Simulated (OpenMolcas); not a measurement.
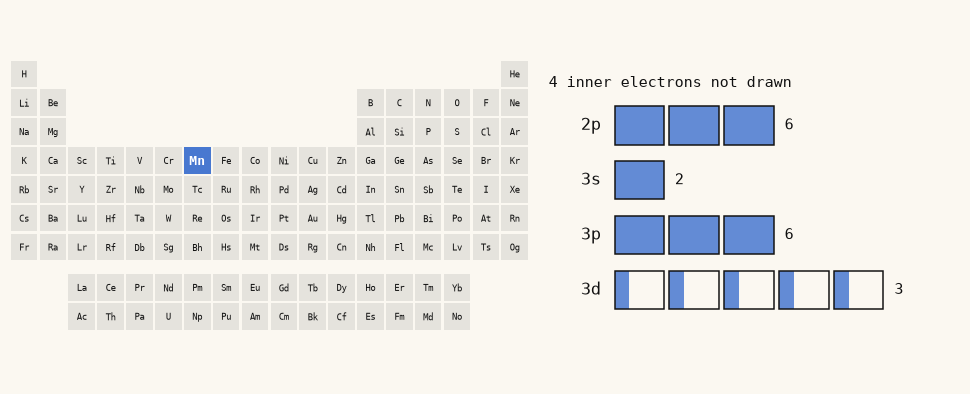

**Figure 1.** Left, the place of manganese in the periodic table; right, the outer shells of the leading configuration of the lowest level: a box for each of the 2l + 1 orbitals, shaded by the share of the shell that is filled, with the electron count at the right.

Multiconfigurational calculation: Mn⁴⁺ (part 1 of 2)

System: Mn⁴⁺, among 8 point charges of −1.28 e at 2.14 Å, cube (Oh), whose field is part of the energies.
Method: state-averaged CASSCF, active space 3 electrons in the shell 3d, basis ANO-RCC-VDZP, DKH2 scalar Hamiltonian, spin-orbit coupling by RASSI with atomic mean-field integrals (OpenMolcas).

### Key numbers

```
                                 quantity                                                                 value
                                  outcome                                                             converged
      energy of the lowest spin-free term                                                   −1163.68473 hartree
    energy of the lowest spin-orbit level                                                   −1163.68743 hartree
largest spread among components of a term                                                              0.0 cm⁻¹
                                 hardware  1 thread of Arm Neoverse V2, 24 GiB of memory available, shared host
                                wall time                                                                  10 s
```

### Notes

Without dynamic correlation the splittings between terms come out too large, often by 20 to 50 %. Caveats: point charges lack covalency, field too small at true ligand charges.

### Input
```
&GATEWAY
Coord
1

Mn 0.0 0.0 0.0
Basis=ANO-RCC-VDZP
Group=XYZ
NoMove
AngMom=0.0 0.0 0.0
AMFI
XField
4 Angstrom 0
1.235530 1.235530 1.235530 -1.280000
1.235530 1.235530 -1.235530 -1.280000
1.235530 -1.235530 1.235530 -1.280000
1.235530 -1.235530 -1.235530 -1.280000
&SEWARD
&RASSCF
FileOrb=start.orb
Symmetry=1
Spin=4
nActEl=3 0 0
Inactive=3 6
Ras2=5 0
CIRoot=10 10 1
SDav=10
CIMx=300
Iter=120 100
PrWF=0.3
OrbListing=Nothing
MaxOrb=0
>>> COPY $Project.JobIph JOB001
&RASSCF
FileOrb=start.orb
Symmetry=1
Spin=2
nActEl=3 0 0
Inactive=3 6
Ras2=5 0
CIRoot=40 40 1
SDav=40
CIMx=300
Iter=120 100
PrWF=0.3
OrbListing=Nothing
MaxOrb=0
>>> COPY $Project.JobIph JOB002
&RASSI
NrOfJobIphs=2 10 40
1 2 3 4 5 6 7 8 9 10
1 2 3 4 5 6 7 8 9 10 11 12 13 14 15 16 17 18 19 20 21 22 23 24 25 26 27
28 29 30 31 32 33 34 35 36 37 38 39 40
IphNames
JOB001
JOB002
EJob
SpinOrbit
DIPRint=1.0
SOCoupling=1000.0
Subsets=2
Property=9
'ANGMOM' 1 'ANGMOM' 2 'ANGMOM' 3 'MLTPL  1' 1 'MLTPL  1' 2 'MLTPL  1' 3
'AMFI' 1 'AMFI' 2 'AMFI' 3
SOProperty=3
'ANGMOM' 1 'ANGMOM' 2 'ANGMOM' 3
```

The file start.orb holds starting orbitals from an earlier step. A driver script formed the levels outside the program, from RASSI's spin-orbit matrix and the active-space energies, averaged over the components of each term or state.

Launched with:
```bash
OMP_NUM_THREADS=1 MOLCAS_MEM=1689 MOLCAS_PROJECT=a pymolcas a.inp > a.log  # once for each step of the input, in one work folder
```

### The program's output (extracts)
```
--- SEWARD ---
Basis set label: MN.ANO-RCC...5S4P2D1F.

      Electronic valence basis set:
      ------------------
      Associated Effective Charge  25.000000 au
      Associated Actual Charge     25.000000 au
      Nuclear Model: Point charge

      Shell  nPrim  nBasis  Cartesian Spherical Contaminant
         s      21       5        X
         p      15       4        X
         d      10       2                 X
         f       6       1                 X
                  Relativistic Douglas-Kroll-Hess integrals:
                    - DKH order of Hamiltonian: 2
                    - DKH order of Properties : 0
                  Atomic mean-field integrals
--- RASSCF ---
Wave function specifications:
      -----------------------------

      Number of closed shell electrons          18
      Number of electrons in active shells       3
      Max number of holes in RAS1 space          0
      Max nr of electrons in RAS3 space          0
      Number of inactive orbitals                9
      Number of active orbitals                  5
      Number of secondary orbitals              20
      Spin quantum number                      1.5
      State symmetry                             1
Orbital specifications:
      -----------------------

      Symmetry species                           1   2
                                                ag  au
      Frozen orbitals                            0   0
      Inactive orbitals                          3   6
      Active orbitals                            5   0
      RAS1 orbitals                              0   0
      RAS2 orbitals                              5   0
      RAS3 orbitals                              0   0
      Secondary orbitals                         7  13
      Deleted orbitals                           0   0
      Number of basis functions                 15  19
      Number of CSFs                            10
      Number of root(s) required                10
      Iter CI   SX   CI       RASSCF       Energy    max ROT     max BLB   max BLB  Level Ln srch  Step   QN
          iter iter root      energy       change     param      element    value   shift minimum  type update
 Nr of preliminary CI iterations:   1
      Total energies have been shifted. Add                -1000.00 au
        1   1    5    0  -163.24368776    0.00E+00  -2.33E-01*   5  11 2 -5.90E-01*  0.00   0.00    SX    NO
        2   1    4    0  -163.63923255   -3.96E-01*  3.80E-02    4  10 2  2.08E-01*  0.00   0.00    SX    NO
        3   1    4    0  -163.65226430   -1.30E-02*  2.53E-02    5  11 2 -4.17E-02*  0.00   0.00    SX    NO
        4   1    4    0  -163.65404540   -1.78E-03*  1.06E-02    6  12 2  2.20E-02*  0.00   0.00    SX    NO
        5   1    4    0  -163.65437473   -3.29E-04* -3.30E-03    4  10 2 -9.41E-03*  0.00   0.69    QN   YES
        6   1    3    0  -163.65445902   -8.43E-05* -7.54E-05    5  11 2 -1.21E-04*  0.00   1.02    QN   YES
        7   1    2    0  -163.65445905   -3.19E-08* -5.55E-07    6  12 2  3.52E-06   0.00   1.00    QN   YES
        8   1    2    0  -163.65445905   -9.32E-12   4.71E-08    3   9 1 -2.19E-07   0.00   1.05    QN   YES
      Convergence after  8 iterations
        9   1    2    0  -163.65445905    0.00E+00   4.71E-08    3   9 1 -8.15E-09   0.00   1.05    QN   YES
      Natural orbitals and occupation numbers for root  1
      sym 1:   0.831855   0.168145   1.000000   0.168145   0.831855
      Natural orbitals and occupation numbers for root  2
      sym 1:   0.120619   0.879381   0.879381   0.120619   1.000000
      Natural orbitals and occupation numbers for root  3
      sym 1:   0.122973   0.122973   1.000000   0.877027   0.877027
::    RASSCF root number  1 Total energy:  -1163.68472876
::    RASSCF root number  2 Total energy:  -1163.68472876
::    RASSCF root number  3 Total energy:  -1163.68472876
::    RASSCF root number  4 Total energy:  -1163.68088436
::    RASSCF root number  5 Total energy:  -1163.68088436
::    RASSCF root number  6 Total energy:  -1163.68088436
::    RASSCF root number  7 Total energy:  -1163.67611540
::    RASSCF root number  8 Total energy:  -1163.59054525
::    RASSCF root number  9 Total energy:  -1163.59054525
::    RASSCF root number 10 Total energy:  -1163.59054525
--- RASSCF ---
Wave function specifications:
      -----------------------------

      Number of closed shell electrons          18
      Number of electrons in active shells       3
      Max number of holes in RAS1 space          0
      Max nr of electrons in RAS3 space          0
      Number of inactive orbitals                9
      Number of active orbitals                  5
      Number of secondary orbitals              20
      Spin quantum number                      0.5
      State symmetry                             1
Orbital specifications:
      -----------------------

      Symmetry species                           1   2
                                                ag  au
      Frozen orbitals                            0   0
      Inactive orbitals                          3   6
      Active orbitals                            5   0
      RAS1 orbitals                              0   0
      RAS2 orbitals                              5   0
      RAS3 orbitals                              0   0
      Secondary orbitals                         7  13
      Deleted orbitals                           0   0
      Number of basis functions                 15  19
      Number of CSFs                            40
      Number of root(s) required                40
      Iter CI   SX   CI       RASSCF       Energy    max ROT     max BLB   max BLB  Level Ln srch  Step   QN
          iter iter root      energy       change     param      element    value   shift minimum  type update
 Nr of preliminary CI iterations:   1
      Total energies have been shifted. Add                -1000.00 au
        1   1    3    0  -163.52105672    0.00E+00   1.41E-02    7  14 1 -1.23E-02*  0.00   0.00    SX    NO
        2   1    4    0  -163.52170375   -6.47E-04*  4.01E-03    6  10 2 -1.13E-02*  0.00   0.00    SX    NO
        3   1    4    0  -163.52177536   -7.16E-05* -1.88E-03    6  10 2  4.24E-03*  0.00   0.00    SX    NO
        4   1    3    0  -163.52178860   -1.32E-05*  8.10E-04    6  10 2 -1.90E-03*  0.00   0.00    SX    NO
        5   1    3    0  -163.52179112   -2.53E-06*  2.46E-04    6  10 2  8.24E-04*  0.00   0.70    QN   YES
        6   1    2    0  -163.52179172   -5.92E-07*  2.02E-07    6  10 2  8.29E-07   0.00   1.00    QN   YES
        7   1    1    0  -163.52179172   -1.59E-12   2.18E-11    3   9 1  2.20E-08   0.00   1.00    QN   YES
      Convergence after  7 iterations
        8   1    1    0  -163.52179172    2.96E-12   2.18E-11    3   9 1  2.21E-08   0.00   1.00    QN   YES
      Natural orbitals and occupation numbers for root  1
      sym 1:   0.507786   0.528221   0.644136   0.507746   0.812111
      Natural orbitals and occupation numbers for root  2
      sym 1:   0.496809   0.793294   0.674252   0.539185   0.496460
      Natural orbitals and occupation numbers for root  3
      sym 1:   0.539096   0.496550   0.793451   0.496865   0.674039
::    RASSCF root number  1 Total energy:  -1163.59006425
::    RASSCF root number  2 Total energy:  -1163.59006425
::    RASSCF root number  3 Total energy:  -1163.59006425
::    RASSCF root number  4 Total energy:  -1163.59000030
::    RASSCF root number  5 Total energy:  -1163.59000030
::    RASSCF root number  6 Total energy:  -1163.58874546
::    RASSCF root number  7 Total energy:  -1163.58874546
::    RASSCF root number  8 Total energy:  -1163.58874546
::    RASSCF root number  9 Total energy:  -1163.58764148
::    RASSCF root number 10 Total energy:  -1163.56085989
::    RASSCF root number 11 Total energy:  -1163.56085989
::    RASSCF root number 12 Total energy:  -1163.56085989
::    RASSCF root number 13 Total energy:  -1163.55957380
::    RASSCF root number 14 Total energy:  -1163.55957380
::    RASSCF root number 15 Total energy:  -1163.55957380
::    RASSCF root number 16 Total energy:  -1163.55896897
::    RASSCF root number 17 Total energy:  -1163.55896897
::    RASSCF root number 18 Total energy:  -1163.55866745
::    RASSCF root number 19 Total energy:  -1163.55866745
::    RASSCF root number 20 Total energy:  -1163.55866745
::    RASSCF root number 21 Total energy:  -1163.55525567
::    RASSCF root number 22 Total energy:  -1163.55525567
::    RASSCF root number 23 Total energy:  -1163.55525567
::    RASSCF root number 24 Total energy:  -1163.54768417
::    RASSCF root number 25 Total energy:  -1163.54768417
::    RASSCF root number 26 Total energy:  -1163.54686087
::    RASSCF root number 27 Total energy:  -1163.54686087
::    RASSCF root number 28 Total energy:  -1163.54686087
::    RASSCF root number 29 Total energy:  -1163.46882098
::    RASSCF root number 30 Total energy:  -1163.46882098
```

(Continued in part 2.)
